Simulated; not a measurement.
# P: single points about a listed cell, part 2 of 2

Aim: see how energy, forces, stress and gap of P answer to moves of single atoms, random distortions, swapped elements, distortions that keep the symmetry, other functionals. Nothing is relaxed unless a step says so.

DFT PBE, scalar-relativistic, plane waves, PAW.

### Step 8. One atom moved

Against the listed cell: atom 2 (P) moved by 0.23 Å.

input.yaml

```yaml
crystal:
  lattice:
    - [1.725725178, 0.9963478961, 3.1296800121]
    - [-1.725725178, 0.9963478961, 3.1296800121]
    - [0.0, -1.9926957921, 3.1296800121]
  atoms:
    - { symbol: P, position: [0.22708025, 0.22708025, 0.22708025] }
    - { symbol: P, position: [0.7422439092, 0.7561742848, 0.850785063] }
basis:
  ecutwfc: 420
kpoints:
  mp_grid: { grid: [12, 12, 12] }
hamiltonian:
  xc: pbe
scf:
  occupations: { method: gaussian, width: 0.1 }
output:
  forces: true
  stress: true
  eigenvalues: true
  populations: true
  write_density: true
  write_potential: true
  elf: true
  volumetric_format: npy
```

The run is started by

```sh
$ dft run input.yaml --threads 1 --pin off --max-ram 1331MiB --backend cpu --events-out ev --progress --plain --runs-dir out
```

The log of the run (excerpt; [...] marks lines left out):

```text
Warning: RAYON_NUM_THREADS=1 ignored (pool sized by the plan → 1); use --threads N
[...]
Pseudopotentials: kind: paw
Pseudopotential: P, paw, valence charge 5, recommended cutoff 420 eV (normal), P.paw
Functional definition: PBE
[...]
Crystal: 2 atoms, lattice volume = 32.287 Å³
Basis set: ecut = 420 eV, 629 PW (Γ), exchange–correlation on 50×50×50 points (8 copies of the dense FFT grid, shifted against one another)
Bands: 9, of which v1, the nominal top of the filled ones, is band 5 counted from 1 (4 counted from 0)
Symmetry: 2 space group operations
Space group: P-1 (ITA 2), of the structure as read, at distance tolerance 3.2e-5 Å
k-points: 868 of 1728
[...]
SCF iter   1: F=—  HF=-1511.062942 eV  |F-HF|=—  |Δ(HF+E_count)|=         —  Δρ=2.46e-3  dr2=1.81e-3  ethr=1.77e-3  ⟨swp⟩=6.7  Hψ=70420  notcnv=0
[...]
SCF iter   6: F=-1511.062579 eV  HF=-1511.062579 eV  |F-HF|=2.05e-8  |Δ(HF+E_count)|=   2.70e-8  Δρ=8.98e-6  dr2=3.15e-8  ethr=1.00e-9  ⟨swp⟩=12.9  Hψ=65025  notcnv=0
[...]
SCF converged after 6 iterations
Free energy (F): -1511.062579 eV
[...]
E sigma→0 (E₀):  -1511.061653 eV
Entropy (-TS):   -0.001852 eV (-0.926 meV/atom)
Fermi energy:    9.991229 eV
[...]
--- Forces (eV/Å), atoms counted from 1 ---
  atom   1  P     -0.27488618    -1.17466143     1.50135640
  atom   2  P      0.27488618     1.17466143    -1.50135640
[...]
--- Stress (GPa, compression-positive) ---
        8.574109       0.763914      -1.058650
        0.763915       5.926644      -5.470706
       -1.058651      -5.470707       5.403414
  P = ⅓ Tr σ = 6.6347 GPa (66.347 kbar)
--- Band table (eV; the first three rows and the last of 868) ---
  k-point 0: bands = ["-6.5492", "6.1826", "6.6566", "7.1719", "7.9580", "10.8240", "11.4933", "13.6077", "15.3710"]
[...]
--- Löwdin populations: 2 sites ---
  site symbol       q [e]
     0      P      4.9136
     1      P      4.9136
  spilling = 0.017281 (of n_electrons = 10.000000)
```

Wall time 19 s (1 thread of an Arm CPU, shared host); peak memory 0.5 GiB.

Site by site:

| atom | Löwdin electrons |
| --- | --- |
| P1 | 4.91 |
| P2 | 4.91 |

The Löwdin counts miss 0.17 of the 10 electrons, which the atomic orbitals do not span, so they are no charges.

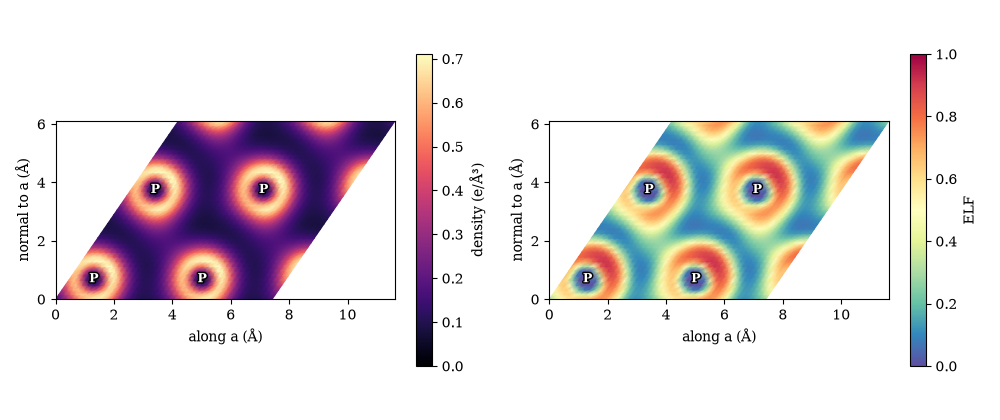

Density (left) and ELF (right) in a lattice plane of the grid's cell (edges 3.71 and 3.71 Å, at 0.227 of the third edge), which holds P. Only atoms in the plane are labelled. Both are smooth fields of the valence electrons: close to the nuclei they are not physical.

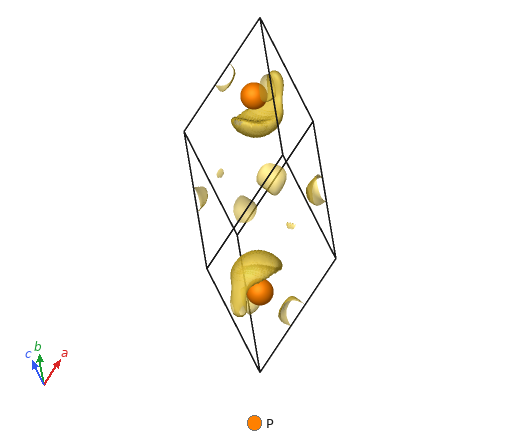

Surface of ELF = 0.84, drawn in one cell.

Outside the cores ELF peaks at 0.93 beside P, off the lines to its neighbours, 0.8 Å from P; 0.90 on the P–P line, 0.9 Å from P; 0.87 in the shell around P, 0.8 Å from P.

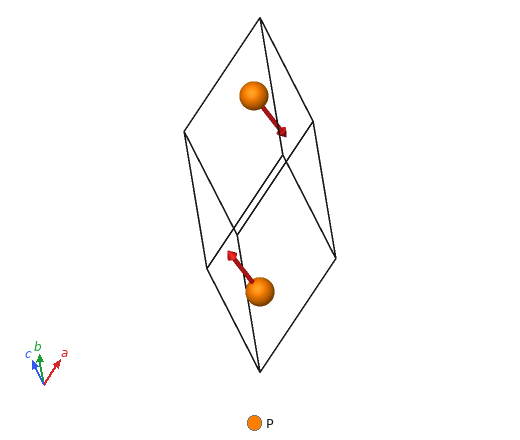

The distorted cell with the forces as red arrows; the longest stands for 1.93 eV/Å.

### Step 9. A single atom displaced

What differs from the listed cell: atom 2 (P) moved by 0.04 Å.

input.yaml, as its differences from that of step 8:

```diff
@@ -7,3 +7,3 @@
     - { symbol: P, position: [0.22708025, 0.22708025, 0.22708025] }
-    - { symbol: P, position: [0.7422439092, 0.7561742848, 0.850785063] }
+    - { symbol: P, position: [0.7823665736, 0.7804601287, 0.7668953298] }
 basis:
@@ -21,5 +21 @@
   populations: true
-  write_density: true
-  write_potential: true
-  elf: true
-  volumetric_format: npy
```

The run is started by

```sh
$ dft run input.yaml --threads 1 --pin off --max-ram 1331MiB --backend cpu --events-out ev --progress --plain --runs-dir out
```

The log of the run (excerpt; [...] marks lines left out):

```text
Warning: RAYON_NUM_THREADS=1 ignored (pool sized by the plan → 1); use --threads N
[...]
Pseudopotentials: kind: paw
Pseudopotential: P, paw, valence charge 5, recommended cutoff 420 eV (normal), P.paw
Functional definition: PBE
[...]
Crystal: 2 atoms, lattice volume = 32.287 Å³
Basis set: ecut = 420 eV, 629 PW (Γ), exchange–correlation on 50×50×50 points (8 copies of the dense FFT grid, shifted against one another)
Bands: 9, of which v1, the nominal top of the filled ones, is band 5 counted from 1 (4 counted from 0)
Symmetry: 2 space group operations
Space group: P-1 (ITA 2), of the structure as read, at distance tolerance 3.2e-5 Å
k-points: 868 of 1728
[...]
SCF iter   1: F=—  HF=-1511.240791 eV  |F-HF|=—  |Δ(HF+E_count)|=         —  Δρ=2.69e-3  dr2=2.54e-3  ethr=1.77e-3  ⟨swp⟩=6.5  Hψ=69164  notcnv=0
[...]
SCF iter   6: F=-1511.240052 eV  HF=-1511.240052 eV  |F-HF|=2.14e-8  |Δ(HF+E_count)|=   3.77e-8  Δρ=9.22e-6  dr2=3.35e-8  ethr=1.00e-9  ⟨swp⟩=7.6  Hψ=45518  notcnv=0
[...]
SCF converged after 6 iterations
Free energy (F): -1511.240052 eV
[...]
E sigma→0 (E₀):  -1511.239354 eV
Entropy (-TS):   -0.001396 eV (-0.698 meV/atom)
Fermi energy:    10.255562 eV
[...]
--- Forces (eV/Å), atoms counted from 1 ---
  atom   1  P      0.01631372     0.16762924     0.58085426
  atom   2  P     -0.01631372    -0.16762924    -0.58085426
[...]
--- Stress (GPa, compression-positive) ---
        3.301827       0.022425       0.071336
        0.022425       3.382192       0.698097
        0.071336       0.698098       2.361047
  P = ⅓ Tr σ = 3.0150 GPa (30.150 kbar)
--- Band table (eV; the first three rows and the last of 868) ---
  k-point 0: bands = ["-6.3761", "6.6269", "7.0560", "7.2016", "7.2898", "11.3354", "12.5657", "12.8827", "15.9681"]
[...]
--- Löwdin populations: 2 sites ---
  site symbol       q [e]
     0      P      4.9205
     1      P      4.9205
  spilling = 0.015894 (of n_electrons = 10.000000)
```

Wall time 18 s (1 thread of an Arm CPU, shared host); peak memory 0.5 GiB.

Per atom:

```csv
atom,Löwdin electrons
P1,4.92
P2,4.92
```

The Löwdin counts miss 0.16 of the 10 electrons, which the atomic orbitals do not span, so they are no charges.

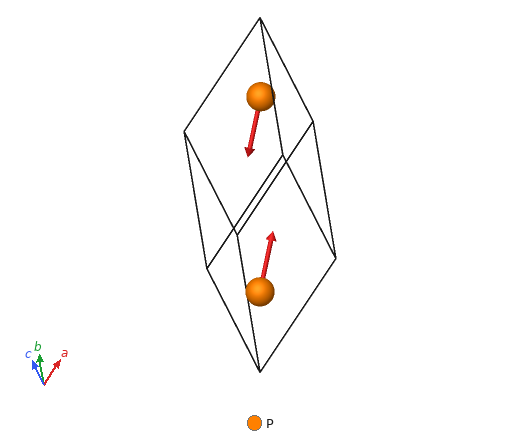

The distorted cell with the forces as red arrows; the longest stands for 0.60 eV/Å.

### Step 10. A single atom displaced

The change: atom 1 (P) moved by 0.09 Å.

input.yaml, as its differences from that of step 9:

```diff
@@ -6,4 +6,4 @@
   atoms:
-    - { symbol: P, position: [0.22708025, 0.22708025, 0.22708025] }
-    - { symbol: P, position: [0.7823665736, 0.7804601287, 0.7668953298] }
+    - { symbol: P, position: [0.2531562444, 0.2010042556, 0.22708025] }
+    - { symbol: P, position: [0.77291975, 0.77291975, 0.77291975] }
 basis:
@@ -21 +21,5 @@
   populations: true
+  write_density: true
+  write_potential: true
+  elf: true
+  volumetric_format: npy
```

The run is started by

```sh
$ dft run input.yaml --threads 1 --pin off --max-ram 1331MiB --backend cpu --events-out ev --progress --plain --runs-dir out
```

The log of the run (excerpt; [...] marks lines left out):

```text
Warning: RAYON_NUM_THREADS=1 ignored (pool sized by the plan → 1); use --threads N
[...]
Pseudopotentials: kind: paw
Pseudopotential: P, paw, valence charge 5, recommended cutoff 420 eV (normal), P.paw
Functional definition: PBE
[...]
Crystal: 2 atoms, lattice volume = 32.287 Å³
Basis set: ecut = 420 eV, 629 PW (Γ), exchange–correlation on 50×50×50 points (8 copies of the dense FFT grid, shifted against one another)
Bands: 9, of which v1, the nominal top of the filled ones, is band 5 counted from 1 (4 counted from 0)
Symmetry: 2 space group operations
Space group: P-1 (ITA 2), of the structure as read, at distance tolerance 3.2e-5 Å
k-points: 868 of 1728
[...]
SCF iter   1: F=—  HF=-1511.236531 eV  |F-HF|=—  |Δ(HF+E_count)|=         —  Δρ=2.81e-3  dr2=2.65e-3  ethr=1.77e-3  ⟨swp⟩=6.4  Hψ=69092  notcnv=0
[...]
SCF iter   6: F=-1511.235801 eV  HF=-1511.235801 eV  |F-HF|=2.94e-8  |Δ(HF+E_count)|=   4.16e-8  Δρ=1.07e-5  dr2=4.56e-8  ethr=1.00e-9  ⟨swp⟩=12.4  Hψ=62946  notcnv=0
[...]
SCF converged after 6 iterations
Free energy (F): -1511.235801 eV
[...]
E sigma→0 (E₀):  -1511.235179 eV
Entropy (-TS):   -0.001243 eV (-0.622 meV/atom)
Fermi energy:    10.184055 eV
[...]
--- Forces (eV/Å), atoms counted from 1 ---
  atom   1  P     -0.49131474    -0.07303685     0.34344380
  atom   2  P      0.49131474     0.07303685    -0.34344380
[...]
--- Stress (GPa, compression-positive) ---
        3.402040      -0.086417      -2.021047
       -0.086417       2.246030      -0.195455
       -2.021047      -0.195454       0.909336
  P = ⅓ Tr σ = 2.1858 GPa (21.858 kbar)
--- Band table (eV; the first three rows and the last of 868) ---
  k-point 0: bands = ["-6.3321", "6.6105", "6.8901", "7.1402", "7.6331", "11.4692", "12.3625", "13.3208", "15.6322"]
[...]
--- Löwdin populations: 2 sites ---
  site symbol       q [e]
     0      P      4.9226
     1      P      4.9226
  spilling = 0.015488 (of n_electrons = 10.000000)
```

It took 19 s on 1 thread of an Arm CPU, shared host; peak memory 0.5 GiB.

Per atom:

```csv
atom,Löwdin electrons
P1,4.92
P2,4.92
```

The Löwdin counts miss 0.15 of the 10 electrons, which the atomic orbitals do not span, so they are no charges.

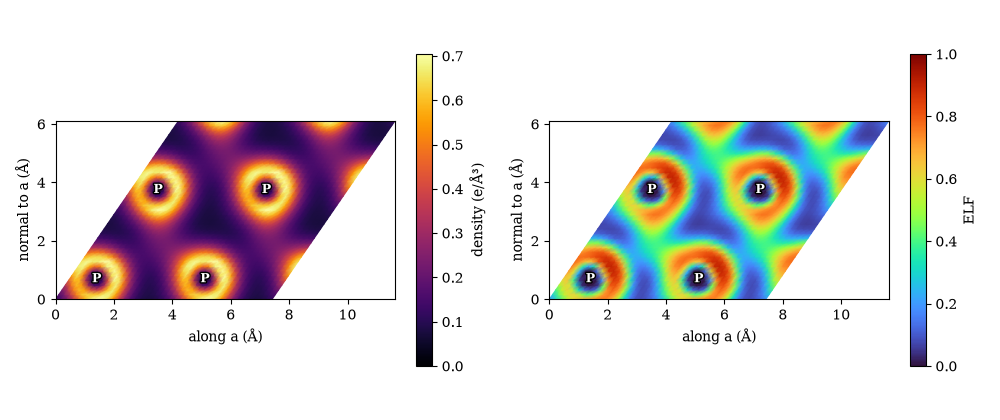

Density (left) and ELF (right) in a lattice plane of the grid's cell (edges 3.71 and 3.71 Å, at 0.201 of the third edge), which holds P. Only atoms in the plane are labelled. Both are smooth fields of the valence electrons: close to the nuclei they are not physical.

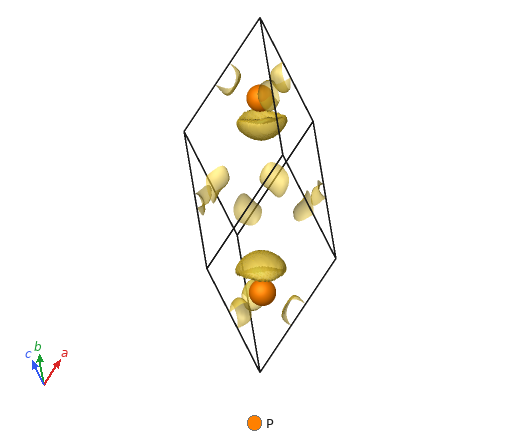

Surface of ELF = 0.83, drawn in one cell.

The highest ELF values outside the cores: 0.92 beside P, off the lines to its neighbours, 0.8 Å from P; 0.89 on the P–P line, 0.9 Å from P.

### Step 11. Results

The summary covers parts 1 to 2.

| step | case | energy (meV/atom) | pressure (GPa) | largest force (eV/Å) | gap on the mesh (eV) |
| --- | --- | --- | --- | --- | --- |
| 2 | a distortion that keeps the symmetry | +0.0 | 12.2 | 2.66 | 0.00 |
| 5 | one element swapped, cell strained: P → As | n/a | 42.7 | 4.88 | 0.00 |
| 6 | a random distortion, cell strained | -385.1* | 9.0 | 0.70 | 0.00 |
| 7 | another functional, on a distorted cell: PBEsol | n/a | 10.9 | 1.10 | 0.00 |
| 8 | one atom moved | -388.5* | 6.6 | 1.93 | 0.00 |
| 9 | a single atom displaced | -477.3* | 3.0 | 0.60 | 0.00 |
| 10 | a single atom displaced | -475.3* | 2.2 | 0.60 | 0.00 |

Energies are counted from step 2, with the smearing taken to zero; a star marks another k mesh, which can shift energies by itself, so starred rows don't rank against the others. Other atoms or functionals have another zero of energy (n/a). A gap of 0.00 means none on the mesh at this level.

Among the distorted cells of the listed formula and level the largest force, 2.66 eV/Å, comes in step 2, shared by 2 atoms. The distorted cells of the listed formula and level show no gap on the mesh.
